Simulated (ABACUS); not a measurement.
**Band-structure run of PbTe (part 1 of 2)**

PbTe (Fm-3m, 2 atoms in the cell), computed with Kohn-Sham DFT of a periodic cell, SCAN, SG15 ONCV 1.2 PBE, no spin polarisation (ABACUS 3.10.1).

The structure derives from an entry of the Crystallography Open Database. It belongs to a series of runs on one base structure; here: bands on the converged density.

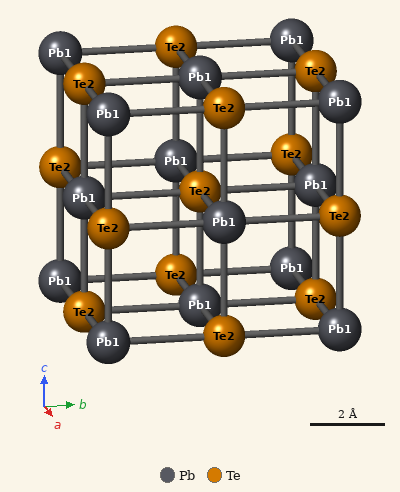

**Figure 1.** The structure (ball-and-stick view of the cell 4 times as large as that of the calculation, set on its symmetry axes, seen slightly off an axis; atoms are numbered from 1 in the order of the input). Near neighbours in the crystal (not all of them lie inside the picture): Pb has 6 Te at 3.23 Å; Te has 6 Pb at 3.23 Å.

### Input file
```
INPUT_PARAMETERS
suffix              TePb
calculation         nscf
basis_type          lcao
pseudo_dir          ./
orbital_dir         ./
symmetry            -1
dft_functional      scan
ecutwfc             100.0
pseudo_rcut         10
nspin               1
nbands              25
ks_solver           genelpa
smearing_method     fd
smearing_sigma      0.00367493
scf_thr             1e-07
scf_nmax            100
mixing_type         broyden
mixing_beta         0.7
mixing_tau          1
init_chg            file
out_band            1
```

### File STRU
```
ATOMIC_SPECIES
Pb 207.2000 Pb_ONCV_PBE-1.2.upf
Te 127.6000 Te_ONCV_PBE-1.2.upf

NUMERICAL_ORBITAL
Pb_confined-atom_8au_2s2p2d.orb
Te_confined-atom_8au_2s2p2d.orb

LATTICE_CONSTANT
1.8897261246

LATTICE_VECTORS
-3.2310000000 0.0000000000 3.2310000000
0.0000000000 3.2310000000 3.2310000000
-3.2310000000 3.2310000000 0.0000000000

ATOMIC_POSITIONS
Direct

Pb
0.0
1
0.0000000000 0.0000000000 0.0000000000 1 1 1

Te
0.0
1
0.5000000000 0.5000000000 0.5000000000 1 1 1
```

### File KPT
```
K_POINTS
12
Line
0.00000000 0.00000000 0.00000000 10 // G
0.50000000 0.00000000 0.50000000 10 // X
0.50000000 0.25000000 0.75000000 10 // W
0.37500000 0.37500000 0.75000000 10 // K
0.00000000 0.00000000 0.00000000 10 // G
0.50000000 0.50000000 0.50000000 10 // L
0.62500000 0.25000000 0.62500000 10 // U
0.50000000 0.25000000 0.75000000 10 // W
0.50000000 0.50000000 0.50000000 10 // L
0.37500000 0.37500000 0.75000000 1 // K
0.62500000 0.25000000 0.62500000 10 // U
0.50000000 0.00000000 0.50000000 1 // X
```

Launched with:
```bash
OMP_NUM_THREADS=1 mpirun -np 4 abacus > log
```

### Log
```
ABACUS v3.10.1

               Atomic-orbital Based Ab-initio Computation at UStc

 ------------------------------------------------------------------------------------

 READING GENERAL INFORMATION
                           global_out_dir = OUT.TePb/
                           global_in_card = INPUT
                               pseudo_dir = ./
                              orbital_dir = ./
                                    DSIZE = 4
                                    GSIZE = 1

 READING UNITCELL INFORMATION
                                    ntype = 2
                  lattice constant (Bohr) = 1.88973
              lattice constant (Angstrom) = 1

 READING ATOM TYPE 1
                               atom label = Pb
                      L=0, number of zeta = 2
                      L=1, number of zeta = 2
                      L=2, number of zeta = 2
             number of atom for this type = 1

 READING ATOM TYPE 2
                               atom label = Te
                      L=0, number of zeta = 2
                      L=1, number of zeta = 2
                      L=2, number of zeta = 2
             number of atom for this type = 1

                        TOTAL ATOM NUMBER = 2
DIRECT COORDINATES
    atom                   x                   y                   z     mag                  vx                  vy                  vz
taud_Pb1            0.0000000000        0.0000000000        0.0000000000  0.0000        0.0000000000        0.0000000000        0.0000000000
taud_Te1            0.5000000000        0.5000000000        0.5000000000  0.0000        0.0000000000        0.0000000000        0.0000000000

                          Volume (Bohr^3) = 455.237
                             Volume (A^3) = 67.4591

 Lattice vectors: (Cartesian coordinate: in unit of a_0)
               -3.231                  +0              +3.231
                   +0              +3.231              +3.231
               -3.231              +3.231                  +0
 Reciprocal vectors: (Cartesian coordinate: in unit of 2 pi/a_0)
            -0.154751           -0.154751           +0.154751
            +0.154751           +0.154751           +0.154751
            -0.154751           +0.154751           -0.154751
 The esolver type has been set to : ksdft_lcao

                PAO radial cut off (Bohr) = 10

 Read in pseudopotential file is Pb_ONCV_PBE-1.2.upf
                     pseudopotential type = NC
          exchange-correlation functional = PBE
                 nonlocal core correction = 0
                        valence electrons = 14
                                     lmax = 3
                           number of zeta = 0
                     number of projectors = 8
                           L of projector = 0
                           L of projector = 0
                           L of projector = 1
                           L of projector = 1
                           L of projector = 2
                           L of projector = 2
                           L of projector = 3
                           L of projector = 3
 XC functional updated to : scan
          exchange-correlation functional = SCAN
                PAO radial cut off (Bohr) = 10

 Read in pseudopotential file is Te_ONCV_PBE-1.2.upf
                     pseudopotential type = NC
          exchange-correlation functional = PBE
                 nonlocal core correction = 0
                        valence electrons = 16
                                     lmax = 2
                           number of zeta = 0
                     number of projectors = 6
                           L of projector = 0
                           L of projector = 0
                           L of projector = 1
                           L of projector = 1
                           L of projector = 2
                           L of projector = 2
 XC functional updated to : scan
          exchange-correlation functional = SCAN
     initial pseudo atomic orbital number = 0

 SETUP THE ELECTRONS NUMBER
            electron number of element Pb = 14
      total electron number of element Pb = 14
            electron number of element Te = 16
      total electron number of element Te = 16
            AUTOSET number of electrons:  = 30
                           occupied bands = 15
                                   NLOCAL = 36
                                   NBANDS = 25
                                   NBANDS = 25
                                   NLOCAL = 36

%%%%%%%%%%%%%%%%%%%%%%%%%%%%%%%%%%%%%%%%%%%%%%%%%%%%%%%%%%%%%%%%%%%%%%%%%%%%%%%%%%%%%%%%%%%%%%%%%%%%%%%%%%
 Warning: the number of valence electrons in pseudopotential > 4 for Pb: [Xe] 4f14 5d10 6s2 6p2
 Warning: the number of valence electrons in pseudopotential > 6 for Te: [Kr] 4d10 5s2 5p4
 Pseudopotentials with additional electrons can yield (more) accurate outcomes, but may be less efficient.
 If you're confident that your chosen pseudopotential is appropriate, you can safely ignore this warning.
%%%%%%%%%%%%%%%%%%%%%%%%%%%%%%%%%%%%%%%%%%%%%%%%%%%%%%%%%%%%%%%%%%%%%%%%%%%%%%%%%%%%%%%%%%%%%%%%%%%%%%%%%%

 SETUP THE PLANE WAVE BASIS
 energy cutoff for charge/potential (unit:Ry) = 400
            fft grid for charge/potential = [ 60, 60, 60 ]
                        fft grid division = [ 3, 3, 3 ]
        big fft grid for charge/potential = [ 20, 20, 20 ]
                                     nbxx = 2000
                                     nrxx = 54000

 SETUP PLANE WAVES FOR CHARGE/POTENTIAL
                    number of plane waves = 61527
                         number of sticks = 2053

 PARALLEL PW FOR CHARGE/POTENTIAL
     PROC   COLUMNS(POT)             PW
        1            513          15381
        2            514          15385
        3            513          15380
        4            513          15381
 --------------- sum -------------------
        4           2053          61527
                            number of |g| = 503
                                  max |g| = 36.1133
                                  min |g| = 0.0718435

----------- Double Check Mixing Parameters Begin ------------
mixing_type: broyden
mixing_beta: 0.7
mixing_gg0: 1
mixing_gg0_min: 0.1
mixing_ndim: 8
----------- Double Check Mixing Parameters End ------------

 SETUP K-POINTS
                                    nspin = 1
                                   nkstot = 102
K-POINTS DIRECT COORDINATES
 KPOINTS    DIRECT_X    DIRECT_Y    DIRECT_Z  WEIGHT
       1  0.00000000  0.00000000  0.00000000  1.0000
       2  0.05000000  0.00000000  0.05000000  1.0000
       3  0.10000000  0.00000000  0.10000000  1.0000
       4  0.15000000  0.00000000  0.15000000  1.0000
       5  0.20000000  0.00000000  0.20000000  1.0000
       6  0.25000000  0.00000000  0.25000000  1.0000
       7  0.30000000  0.00000000  0.30000000  1.0000
       8  0.35000000  0.00000000  0.35000000  1.0000
       9  0.40000000  0.00000000  0.40000000  1.0000
      10  0.45000000  0.00000000  0.45000000  1.0000
      11  0.50000000  0.00000000  0.50000000  1.0000
      12  0.50000000  0.02500000  0.52500000  1.0000
      13  0.50000000  0.05000000  0.55000000  1.0000
      14  0.50000000  0.07500000  0.57500000  1.0000
      15  0.50000000  0.10000000  0.60000000  1.0000
      16  0.50000000  0.12500000  0.62500000  1.0000
      17  0.50000000  0.15000000  0.65000000  1.0000
      18  0.50000000  0.17500000  0.67500000  1.0000
      19  0.50000000  0.20000000  0.70000000  1.0000
      20  0.50000000  0.22500000  0.72500000  1.0000
      21  0.50000000  0.25000000  0.75000000  1.0000
      22  0.48750000  0.26250000  0.75000000  1.0000
      23  0.47500000  0.27500000  0.75000000  1.0000
      24  0.46250000  0.28750000  0.75000000  1.0000
      25  0.45000000  0.30000000  0.75000000  1.0000
      26  0.43750000  0.31250000  0.75000000  1.0000
      27  0.42500000  0.32500000  0.75000000  1.0000
      28  0.41250000  0.33750000  0.75000000  1.0000
      29  0.40000000  0.35000000  0.75000000  1.0000
      30  0.38750000  0.36250000  0.75000000  1.0000
[... 72 further k points ...]

           k-point number in this process = 102
       minimum distributed K point number = 102

[... K-POINTS CARTESIAN COORDINATES: 102 rows ...]

[... K-POINTS DIRECT COORDINATES: 102 rows ...]

 SETUP PLANE WAVES FOR WAVE FUNCTIONS
     energy cutoff for wavefunc (unit:Ry) = 100
              fft grid for wave functions = [ 60, 60, 60 ]
                    number of plane waves = 9185
                         number of sticks = 583

 PARALLEL PW FOR WAVE FUNCTIONS
     PROC   COLUMNS(POT)             PW
        1            146           2297
        2            146           2296
        3            146           2297
        4            145           2295
 --------------- sum -------------------
        4            583           9185

 SET NONLOCAL PSEUDOPOTENTIAL PROJECTORS
 SET NONLOCAL PSEUDOPOTENTIAL PROJECTORS
 max number of nonlocal projetors among all species is 8

 -------------------------------------------
 NONSELF-CONSISTENT
 -------------------------------------------

 SETUP SEARCHING RADIUS FOR PROGRAM TO SEARCH ADJACENT ATOMS
                  longest orb rcut (Bohr) = 8
   longest nonlocal projector rcut (Bohr) = 3.68
                     search radius (Bohr) = 23.4
              searching radius is (Bohr)) = 23.4
         searching radius unit is (Bohr)) = 1.89
                         PeriodicBoundary = 1
                        Radius(unit:lat0) = 12.4
                                   glayer = [ 5, 5, 5 ]
                             glayer_minus = [ 4, 4, 4 ]

Find the coordinate range of the input atom(unit:lat0).
                                  min_tau = [ -29.1, -25.8, -25.8 ]
                                  max_tau = [ 25.8, 29.1, 29.1 ]
                                BoxNumber = [ 9, 9, 9 ]
```

Hardware: the ABACUS run behind this (2 atoms in its input, one SCF iteration) took 4 MPI ranks of Intel Xeon Platinum 8488C (Sapphire Rapids).
